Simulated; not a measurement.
# Geometry relaxation of FeAs$_{2}$ (part 1 of 2)

- system: FeAs$_{2}$ (6 atoms in the cell)
- method: DFT, PBE, plane waves, PAW, no spin polarisation

The structure derives from an entry of the Crystallography Open Database. Figures and captions count atoms from 1; the log counts them from 0 in places.

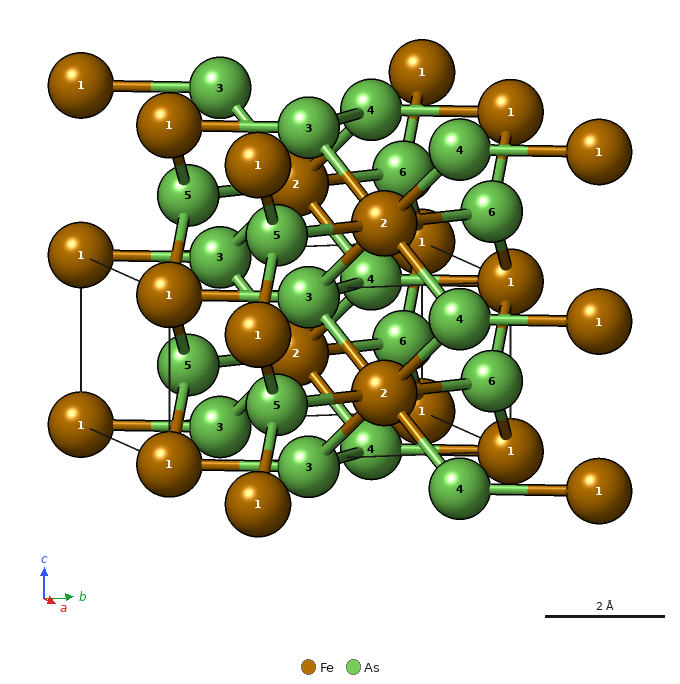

The structure as given in the input (ball-and-stick view of the cell of the calculation, repeated 2 × 1 × 2, seen slightly off an axis; atoms are numbered from 1 in the order of the input).

## Input file
```yaml
crystal:
  lattice:
    - [5.3271981838, 0.0, 0.0]
    - [0.0, 5.9977977087, 0.0]
    - [0.0, 0.0, 2.8874885274]
  atoms:
    - { symbol: Fe, position: [0.0, 0.0, 0.0] }
    - { symbol: Fe, position: [0.5, 0.5, 0.5] }
    - { symbol: As, position: [0.1787856454, 0.3615623696, 0.0] }
    - { symbol: As, position: [0.8212143546, 0.6384376304, 0.0] }
    - { symbol: As, position: [0.6787856454, 0.1384376304, 0.5] }
    - { symbol: As, position: [0.3212143546, 0.8615623696, 0.5] }
basis:
  ecutwfc: 240.0
kpoints:
  mp_grid: { grid: [8, 6, 12] }
hamiltonian:
  xc: pbe
scf:
  occupations: { method: gaussian, width: 0.02 }
output:
  forces: true
  stress: true
  eigenvalues: true
  write_density: true
  write_potential: true
  elf: true
  volumetric_format: npy
relax:
  adjacent_minimum: "off"
  f_tol: 0.001
  max_steps: 60
  cell: { stress_tol: 0.01 }
```

Command:
```bash
dft run input.yaml --threads 1 --pin off --max-ram 2560MiB --backend cpu --events-out ev --progress --plain --runs-dir out
```

## Log
```
Warning: basis.ecutwfc = 240 eV is below the records' recommended 420 eV, and the density's cutoff is lower with it unless basis.ecutrho_ratio is high enough to keep the records' density cutoff: compare with a run at a higher cutoff
Engine: dft, aarch64-unknown-linux-gnu
Pseudopotentials: kind: paw
Pseudopotential: Fe, paw, valence charge 16, recommended cutoff 420 eV (normal), Fe.paw
Pseudopotential: As, paw, valence charge 15, recommended cutoff 420 eV (normal), As.paw
Functional definition: PBE
  parameter kappa = 0.804
  parameter beta = 0.06672455060314922
  exchange = pbe_x(kappa = kappa, mu = beta*pi^2/3)
  correlation = pbe_c(beta = beta)
Crystal: 6 atoms, lattice volume = 92.259 Å³
Basis set: ecut = 240 eV, 781 PW (Γ), exchange–correlation on 54×64×30 points (8 copies of the dense FFT grid, shifted against one another)
Bands: 56, of which v1, the nominal top of the filled ones, is band 46 counted from 1 (45 counted from 0)
Symmetry: 8 space group operations
Space group: Pnnm (ITA 58), of the structure as read, at distance tolerance 4.5e-5 Å
k-points: 140 of 576
Non-local potential: Fe, projectors of the file, l = 0: 3, l = 1: 2, l = 2: 3, l = 3: 1
Non-local potential: As, projectors of the file, l = 0: 2, l = 1: 2, l = 2: 3, l = 3: 1
PAW form: soft (Blöchl's): semilocal exchange-correlation on the pseudo side does not see the compensation charge
PAW one-centre angular grid: Fe, 590 points (default); XC on 64 Gauss nodes
PAW one-centre angular grid: As, 590 points (default); XC on 64 Gauss nodes
Initial density: superposition of atomic densities (neutral atoms: chi_scale 0, normalization atom), corrected by the library's trained network
Initial wavefunctions: pseudopotential atomic-orbital guess
Functional: x = pbe(κ = 0.804, μ = 0.2195149727645171), c = pbe(β = 0.06672455060314922)
SCF iter   1: F=—  HF=-28375.815498 eV  |F-HF|=—  |Δ(HF+E_count)|=         —  Δρ=4.56e-2  dr2=1.05e0  ethr=1.77e-3  ⟨swp⟩=5.5  Hψ=23763  notcnv=0  defer=7
preconditioner: auto → Resta (q_TF=auto, 2.727 Å⁻¹)  ε∞=9.5  [insulator: Δε(μ)=0.271 eV  Ē_g=7.958 eV  σ=0.020 eV  W_gap=1.00  n_scr=38 (ndim 8)  ℏωp=23.2 eV  f_vac=0.000  D(μ)=0.00/eV (n_scr^D=0)  ε∞_Penn≈9.5]
SCF iter   2: F=—  HF=-28374.816081 eV  |F-HF|=—  |Δ(HF+E_count)|=   9.99e-1  Δρ=1.13e-2  dr2=6.80e-2  ethr=1.14e-3  ⟨swp⟩=2.1  Hψ=16652  notcnv=0  defer=288
SCF iter   3: F=—  HF=-28374.714480 eV  |F-HF|=—  |Δ(HF+E_count)|=   1.02e-1  Δρ=8.87e-3  dr2=5.96e-2  ethr=7.39e-5  ⟨swp⟩=2.0  Hψ=15104  notcnv=0  defer=288
SCF iter   4: F=—  HF=-28374.699249 eV  |F-HF|=—  |Δ(HF+E_count)|=   1.52e-2  Δρ=3.14e-3  dr2=9.24e-3  ethr=6.48e-5  ⟨swp⟩=2.0  Hψ=9620  notcnv=0  defer=288
SCF iter   5: F=—  HF=-28374.697644 eV  |F-HF|=—  |Δ(HF+E_count)|=   1.60e-3  Δρ=1.27e-3  dr2=1.69e-3  ethr=1.00e-5  ⟨swp⟩=2.3  Hψ=12608  notcnv=0  defer=288
SCF iter   6: F=—  HF=-28374.697404 eV  |F-HF|=—  |Δ(HF+E_count)|=   2.40e-4  Δρ=1.20e-4  dr2=1.38e-5  ethr=1.83e-6  ⟨swp⟩=1.1  Hψ=7580  notcnv=0  defer=288
SCF iter   7: F=—  HF=-28374.697418 eV  |F-HF|=—  |Δ(HF+E_count)|=   1.41e-5  Δρ=4.38e-5  dr2=4.82e-7  ethr=1.50e-8  ⟨swp⟩=2.0  Hψ=10128  notcnv=0  defer=288
SCF iter   8: F=-28374.697418 eV  HF=-28374.697418 eV  |F-HF|=3.03e-9  |Δ(HF+E_count)|=   1.17e-7  Δρ=1.32e-5  dr2=7.41e-8  ethr=1.09e-10  ⟨swp⟩=10.7  Hψ=44349  notcnv=0
SCF 1 converged in 8 iterations: F = -28374.697418 eV  dr2 = 7.41e-8
  greatest PAW one-centre occupation: 1.018 electrons in one spin orbital (limit 2), on the Fe atom at site 1 (counted from 0), in its partial waves of l = 1
relax step   1: F+E_penalty+E_count = -28374.69741765 eV  Δ(F+E_penalty+E_count) = +0.000e0 eV  max|allowed force component| = 5.133e-4 eV/Å  Δτ_max = 0.0000 Å  P = +0.003 GPa  Ω = 92.259 Å³  (8 SCF iters, dr2 threshold 1.00e-7 eV, accepted)
Crystal: 6 atoms, lattice volume = 92.248 Å³
Initial density: handed on by an earlier stage of this run
Initial wavefunctions: those handed on with the density
iter 1 solved again at ethr=1.82e-8 eV; its pass at ethr=3.10e-3 eV (dr2=1.67e-5 eV) is discarded
SCF iter   1: F=—  HF=-28374.705405 eV  |F-HF|=—  |Δ(HF+E_count)|=         —  Δρ=1.52e-4  dr2=1.70e-5  ethr=1.82e-8  ⟨swp⟩=2.5  Hψ=29253  notcnv=0
preconditioner: auto → Resta (q_TF=auto, 2.727 Å⁻¹)  ε∞=9.7  [insulator: Δε(μ)=0.211 eV  Ē_g=7.882 eV  σ=0.020 eV  W_gap=1.00  n_scr=38 (ndim 8)  ℏωp=23.2 eV  f_vac=0.000  D(μ)=0.00/eV (n_scr^D=0)  ε∞_Penn≈9.7]
SCF iter   2: F=—  HF=-28374.705426 eV  |F-HF|=—  |Δ(HF+E_count)|=   2.08e-5  Δρ=5.90e-5  dr2=3.54e-6  ethr=1.82e-8  ⟨swp⟩=1.0  Hψ=7845  notcnv=0
SCF iter   3: F=—  HF=-28374.705422 eV  |F-HF|=—  |Δ(HF+E_count)|=   3.64e-6  Δρ=1.04e-5  dr2=1.60e-7  ethr=3.84e-9  ⟨swp⟩=1.1  Hψ=7857  notcnv=0
SCF iter   4: F=—  HF=-28374.705422 eV  |F-HF|=—  |Δ(HF+E_count)|=   3.02e-8  Δρ=2.94e-6  dr2=6.09e-9  ethr=1.73e-10  ⟨swp⟩=2.1  Hψ=9321  notcnv=0
iter 5 did not close the SCF: its close was put off for the readings that it lacked (scf_convergence_deferred on its scf_iter line)
SCF iter   5: F=-28374.705422 eV  HF=-28374.705422 eV  |F-HF|=1.02e-10  |Δ(HF+E_count)|=   2.72e-9  Δρ=9.16e-7  dr2=6.90e-10  ethr=6.62e-12  ⟨swp⟩=2.0  Hψ=12894  notcnv=0
SCF iter   6: F=-28374.705422 eV  HF=-28374.705422 eV  |F-HF|=6.55e-11  |Δ(HF+E_count)|=    0.00e0  Δρ=4.16e-7  dr2=1.04e-10  ethr=1.00e-12  ⟨swp⟩=4.0  Hψ=33400  notcnv=0
SCF 2 converged in 6 iterations: F = -28374.705422 eV  dr2 = 1.04e-10
relax step   2: F+E_penalty+E_count = -28374.70542218 eV  Δ(F+E_penalty+E_count) = -8.005e-3 eV  max|allowed force component| = 1.245e-3 eV/Å  Δτ_max = 0.0002 Å  P = +0.078 GPa  Ω = 92.248 Å³  energy of the carried Pulay correction = +8.027e-3 eV  (6 SCF iters, dr2 threshold 5.58e-9 eV, rejected (line search))
[... from here on the SCF iterations and repeated set-up lines of each step are left out, up to the last step ...]
SCF 3 converged in 8 iterations: F = -28374.695363 eV  dr2 = 1.52e-12
relax step   3: F+E_penalty+E_count = -28374.69536325 eV  Δ(F+E_penalty+E_count) = +2.054e-3 eV  max|allowed force component| = 6.024e-4 eV/Å  Δτ_max = 0.0000 Å  P = -0.020 GPa  Ω = 92.262 Å³  energy of the carried Pulay correction = -2.056e-3 eV  (8 SCF iters, accepted)
SCF 4 converged in 6 iterations: F = -28374.697696 eV  dr2 = 1.81e-12
relax step   4: F+E_penalty+E_count = -28374.69769563 eV  Δ(F+E_penalty+E_count) = -2.332e-3 eV  max|allowed force component| = 4.351e-4 eV/Å  Δτ_max = 0.0000 Å  P = +0.004 GPa  Ω = 92.259 Å³  energy of the carried Pulay correction = +2.765e-4 eV  (6 SCF iters, accepted)
SCF 5 converged in 10 iterations: F = -28374.699375 eV  dr2 = 3.70e-17
relax step   5: F+E_penalty+E_count = -28374.69937469 eV  Δ(F+E_penalty+E_count) = -1.679e-3 eV  max|allowed force component| = 6.980e-4 eV/Å  Δτ_max = 0.0000 Å  P = -0.004 GPa  Ω = 92.259 Å³  stress off target by 3.44e-2 GPa  SCF on the basis re-selected at this cell (its energy is not comparable with the rows above)  (10 SCF iters)
SCF 6 converged in 6 iterations: F = -28374.699777 eV  dr2 = 1.38e-12
relax step   6: F+E_penalty+E_count = -28374.69977741 eV  Δ(F+E_penalty+E_count) = -4.027e-4 eV  max|allowed force component| = 3.144e-5 eV/Å  Δτ_max = 0.0001 Å  P = -0.000 GPa  Ω = 92.258 Å³  energy of the carried Pulay correction = +4.021e-4 eV  (6 SCF iters, accepted)
SCF 7 converged in 10 iterations: F = -28374.699125 eV  dr2 = 8.79e-18
relax step   7: F+E_penalty+E_count = -28374.69912516 eV  Δ(F+E_penalty+E_count) = +6.523e-4 eV  max|allowed force component| = 1.384e-4 eV/Å  Δτ_max = 0.0000 Å  P = -0.001 GPa  Ω = 92.258 Å³  stress off target by 2.56e-2 GPa  SCF on the basis re-selected at this cell (its energy is not comparable with the rows above)  (10 SCF iters)
SCF 8 converged in 6 iterations: F = -28374.699245 eV  dr2 = 8.27e-13
relax step   8: F+E_penalty+E_count = -28374.69924481 eV  Δ(F+E_penalty+E_count) = -1.196e-4 eV  max|allowed force component| = 3.072e-4 eV/Å  Δτ_max = 0.0000 Å  P = -0.000 GPa  Ω = 92.258 Å³  energy of the carried Pulay correction = +1.193e-4 eV  (6 SCF iters, accepted)
SCF 9 converged in 10 iterations: F = -28374.699111 eV  dr2 = 2.67e-18
relax step   9: F+E_penalty+E_count = -28374.69911129 eV  Δ(F+E_penalty+E_count) = +1.335e-4 eV  max|allowed force component| = 5.661e-4 eV/Å  Δτ_max = 0.0000 Å  P = +0.000 GPa  Ω = 92.258 Å³  stress off target by 1.81e-2 GPa  SCF on the basis re-selected at this cell (its energy is not comparable with the rows above)  (10 SCF iters)
SCF 10 converged in 6 iterations: F = -28374.699125 eV  dr2 = 9.91e-13
relax step  10: F+E_penalty+E_count = -28374.69912463 eV  Δ(F+E_penalty+E_count) = -1.334e-5 eV  max|allowed force component| = 1.454e-5 eV/Å  Δτ_max = 0.0000 Å  P = -0.000 GPa  Ω = 92.258 Å³  energy of the carried Pulay correction = +1.305e-5 eV  (6 SCF iters, accepted)
SCF 11 converged in 10 iterations: F = -28374.699167 eV  dr2 = 4.65e-18
relax step  11: F+E_penalty+E_count = -28374.69916745 eV  Δ(F+E_penalty+E_count) = -4.283e-5 eV  max|allowed force component| = 1.264e-4 eV/Å  Δτ_max = 0.0000 Å  P = -0.004 GPa  Ω = 92.258 Å³  stress off target by 1.38e-2 GPa  SCF on the basis re-selected at this cell (its energy is not comparable with the rows above)  (10 SCF iters)
SCF 12 converged in 8 iterations: F = -28374.699506 eV  dr2 = 3.80e-15
relax step  12: F+E_penalty+E_count = -28374.69950586 eV  Δ(F+E_penalty+E_count) = -3.384e-4 eV  max|allowed force component| = 8.109e-5 eV/Å  Δτ_max = 0.0000 Å  P = -0.002 GPa  Ω = 92.258 Å³  energy of the carried Pulay correction = +3.383e-4 eV  (8 SCF iters, accepted)
SCF 13 converged in 10 iterations: F = -28374.698985 eV  dr2 = 7.34e-18
relax step  13: F+E_penalty+E_count = -28374.69898452 eV  Δ(F+E_penalty+E_count) = +5.213e-4 eV  max|allowed force component| = 1.299e-4 eV/Å  Δτ_max = 0.0000 Å  P = +0.001 GPa  Ω = 92.258 Å³  stress off target by 1.01e-2 GPa  SCF on the basis re-selected at this cell (its energy is not comparable with the rows above)  (10 SCF iters)
SCF 14 converged in 8 iterations: F = -28374.698961 eV  dr2 = 3.31e-15
relax step  14: F+E_penalty+E_count = -28374.69896066 eV  Δ(F+E_penalty+E_count) = +2.385e-5 eV  max|allowed force component| = 7.667e-5 eV/Å  Δτ_max = 0.0000 Å  P = +0.000 GPa  Ω = 92.258 Å³  energy of the carried Pulay correction = -2.392e-5 eV  (8 SCF iters, accepted)
SCF 15 converged in 13 iterations: F = -28374.698961 eV  dr2 = 5.25e-18
relax step  15: F+E_penalty+E_count = -28374.69896066 eV  Δ(F+E_penalty+E_count) = -3.638e-12 eV  max|allowed force component| = 7.667e-5 eV/Å  Δτ_max = 0.0000 Å  P = +0.001 GPa  Ω = 92.258 Å³  stress off target by 1.15e-2 GPa  SCF on the basis re-selected at this cell (its energy is not comparable with the rows above)  (13 SCF iters)
SCF 16 converged in 8 iterations: F = -28374.698739 eV  dr2 = 2.92e-15
relax step  16: F+E_penalty+E_count = -28374.69873869 eV  Δ(F+E_penalty+E_count) = +2.220e-4 eV  max|allowed force component| = 1.693e-5 eV/Å  Δτ_max = 0.0000 Å  P = -0.002 GPa  Ω = 92.258 Å³  energy of the carried Pulay correction = -2.221e-4 eV  (8 SCF iters, accepted)
SCF 17 converged in 13 iterations: F = -28374.698739 eV  dr2 = 5.56e-18
relax step  17: F+E_penalty+E_count = -28374.69873869 eV  Δ(F+E_penalty+E_count) = -1.455e-11 eV  max|allowed force component| = 1.693e-5 eV/Å  Δτ_max = 0.0000 Å  P = +0.001 GPa  Ω = 92.258 Å³  stress off target by 1.34e-2 GPa  SCF on the basis re-selected at this cell (its energy is not comparable with the rows above)  (13 SCF iters)
SCF 18 converged in 8 iterations: F = -28374.698514 eV  dr2 = 2.76e-15
relax step  18: F+E_penalty+E_count = -28374.69851374 eV  Δ(F+E_penalty+E_count) = +2.249e-4 eV  max|allowed force component| = 1.182e-4 eV/Å  Δτ_max = 0.0000 Å  P = -0.001 GPa  Ω = 92.258 Å³  energy of the carried Pulay correction = -2.251e-4 eV  (8 SCF iters, accepted)
SCF 19 converged in 13 iterations: F = -28374.698514 eV  dr2 = 6.01e-18
relax step  19: F+E_penalty+E_count = -28374.69851374 eV  Δ(F+E_penalty+E_count) = +1.091e-11 eV  max|allowed force component| = 1.182e-4 eV/Å  Δτ_max = 0.0000 Å  P = +0.002 GPa  Ω = 92.258 Å³  stress off target by 1.58e-2 GPa  SCF on the basis re-selected at this cell (its energy is not comparable with the rows above)  (13 SCF iters)
SCF 20 converged in 7 iterations: F = -28374.698391 eV  dr2 = 2.07e-14
relax step  20: F+E_penalty+E_count = -28374.69839066 eV  Δ(F+E_penalty+E_count) = +1.231e-4 eV  max|allowed force component| = 3.985e-5 eV/Å  Δτ_max = 0.0000 Å  P = +0.000 GPa  Ω = 92.258 Å³  energy of the carried Pulay correction = -1.232e-4 eV  (7 SCF iters, accepted)
SCF 21 converged in 6 iterations: F = -28374.699789 eV  dr2 = 8.91e-13
relax step  21: F+E_penalty+E_count = -28374.69978874 eV  Δ(F+E_penalty+E_count) = -1.398e-3 eV  max|allowed force component| = 1.382e-4 eV/Å  Δτ_max = 0.0000 Å  P = -0.004 GPa  Ω = 92.258 Å³  stress off target by 1.74e-2 GPa  SCF on the basis re-selected at this cell (its energy is not comparable with the rows above)  (6 SCF iters)
SCF 22 converged in 6 iterations: F = -28374.700501 eV  dr2 = 7.20e-13
relax step  22: F+E_penalty+E_count = -28374.70050059 eV  Δ(F+E_penalty+E_count) = -7.118e-4 eV  max|allowed force component| = 8.171e-5 eV/Å  Δτ_max = 0.0000 Å  P = +0.003 GPa  Ω = 92.257 Å³  energy of the carried Pulay correction = +7.117e-4 eV  (6 SCF iters, accepted)
iter 1 solved again at ethr=2.59e-8 eV; its pass at ethr=3.10e-3 eV (dr2=2.38e-5 eV) is discarded
SCF iter   1: F=—  HF=-28374.699591 eV  |F-HF|=—  |Δ(HF+E_count)|=         —  Δρ=5.31e-6  dr2=8.20e-9  ethr=2.59e-8  ⟨swp⟩=3.0  Hψ=43407  notcnv=0
SCF iter   2: F=—  HF=-28374.699611 eV  |F-HF|=—  |Δ(HF+E_count)|=   2.02e-5  Δρ=3.45e-6  dr2=5.94e-9  ethr=8.91e-12  ⟨swp⟩=2.7  Hψ=14450  notcnv=0
SCF iter   3: F=—  HF=-28374.699611 eV  |F-HF|=—  |Δ(HF+E_count)|=  4.44e-10  Δρ=1.30e-6  dr2=8.62e-10  ethr=6.45e-12  ⟨swp⟩=1.1  Hψ=7855  notcnv=0
SCF iter   4: F=—  HF=-28374.699611 eV  |F-HF|=—  |Δ(HF+E_count)|=  1.46e-11  Δρ=2.50e-7  dr2=2.63e-11  ethr=1.00e-12  ⟨swp⟩=1.4  Hψ=7919  notcnv=0
SCF iter   5: F=—  HF=-28374.699611 eV  |F-HF|=—  |Δ(HF+E_count)|=    0.00e0  Δρ=7.10e-8  dr2=3.25e-12  ethr=1.00e-12  ⟨swp⟩=1.0  Hψ=7840  notcnv=0
iter 6 did not close the SCF: its close was put off for the readings that it lacked (scf_convergence_deferred on its scf_iter line)
SCF iter   6: F=-28374.699611 eV  HF=-28374.699611 eV  |F-HF|=3.64e-12  |Δ(HF+E_count)|=  7.28e-12  Δρ=1.62e-8  dr2=2.51e-13  ethr=1.00e-12  ⟨swp⟩=1.0  Hψ=7840  notcnv=0
iter 7 did not close the SCF: its close was put off for the readings that it lacked (scf_convergence_deferred on its scf_iter line)
SCF iter   7: F=-28374.699611 eV  HF=-28374.699611 eV  |F-HF|=1.09e-11  |Δ(HF+E_count)|=  7.28e-12  Δρ=6.09e-9  dr2=1.95e-14  ethr=1.00e-12  ⟨swp⟩=1.0  Hψ=7840  notcnv=0
iter 8 did not close the SCF: its close was put off for the readings that it lacked (scf_convergence_deferred on its scf_iter line)
SCF iter   8: F=-28374.699611 eV  HF=-28374.699611 eV  |F-HF|=2.18e-11  |Δ(HF+E_count)|=  1.46e-11  Δρ=1.51e-9  dr2=8.16e-16  ethr=1.00e-12  ⟨swp⟩=1.0  Hψ=7840  notcnv=0
iter 9 did not close the SCF: its close was put off for the readings that it lacked (scf_convergence_deferred on its scf_iter line)
SCF iter   9: F=-28374.699611 eV  HF=-28374.699611 eV  |F-HF|=0.00e0  |Δ(HF+E_count)|=  7.28e-12  Δρ=4.49e-10  dr2=1.15e-16  ethr=1.00e-12  ⟨swp⟩=1.0  Hψ=7840  notcnv=0
SCF iter  10: F=-28374.699611 eV  HF=-28374.699611 eV  |F-HF|=7.28e-12  |Δ(HF+E_count)|=    0.00e0  Δρ=1.06e-10  dr2=8.65e-18  ethr=1.00e-12  ⟨swp⟩=1.0  Hψ=16240  notcnv=0
SCF 23 converged in 10 iterations: F = -28374.699611 eV  dr2 = 8.65e-18
relax step  23: F+E_penalty+E_count = -28374.69961135 eV  Δ(F+E_penalty+E_count) = +8.892e-4 eV  max|allowed force component| = 1.236e-4 eV/Å  Δτ_max = 0.0000 Å  P = +0.000 GPa  Ω = 92.257 Å³  stress off target by 3.57e-3 GPa  SCF on the basis re-selected at this cell (its energy is not comparable with the rows above)  (10 SCF iters)
```

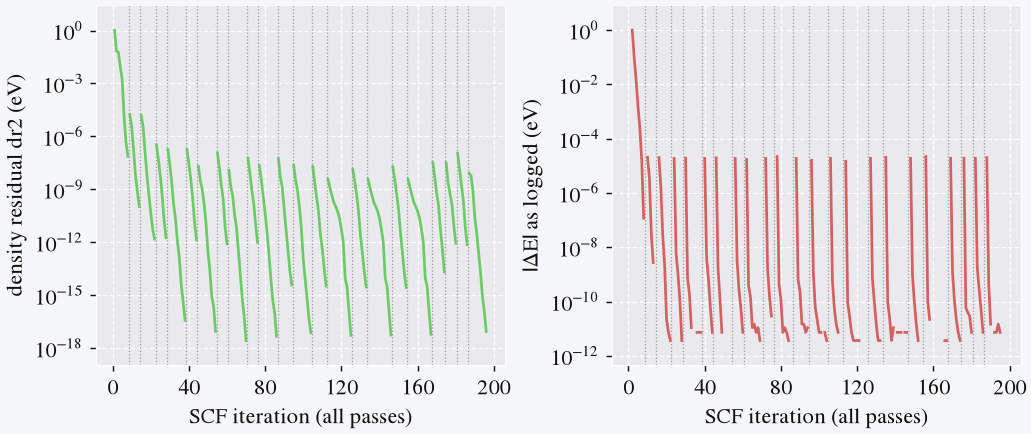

Convergence of the self-consistent field: density residual dr2 and size of the energy change against the SCF iteration. The dotted lines part the SCF passes of the relaxation: geometry steps, rejected trials and re-solves on a re-selected basis. The 23 passes take 6 to 13 iterations each, 196 in all.

Timing: the PBE cell relaxation behind this (6 atoms in its input) took 14 min of wall time on one thread of Arm Neoverse N1, with a peak memory of 0.53 GiB. The host was shared, so the time is rough. The program was a development build.
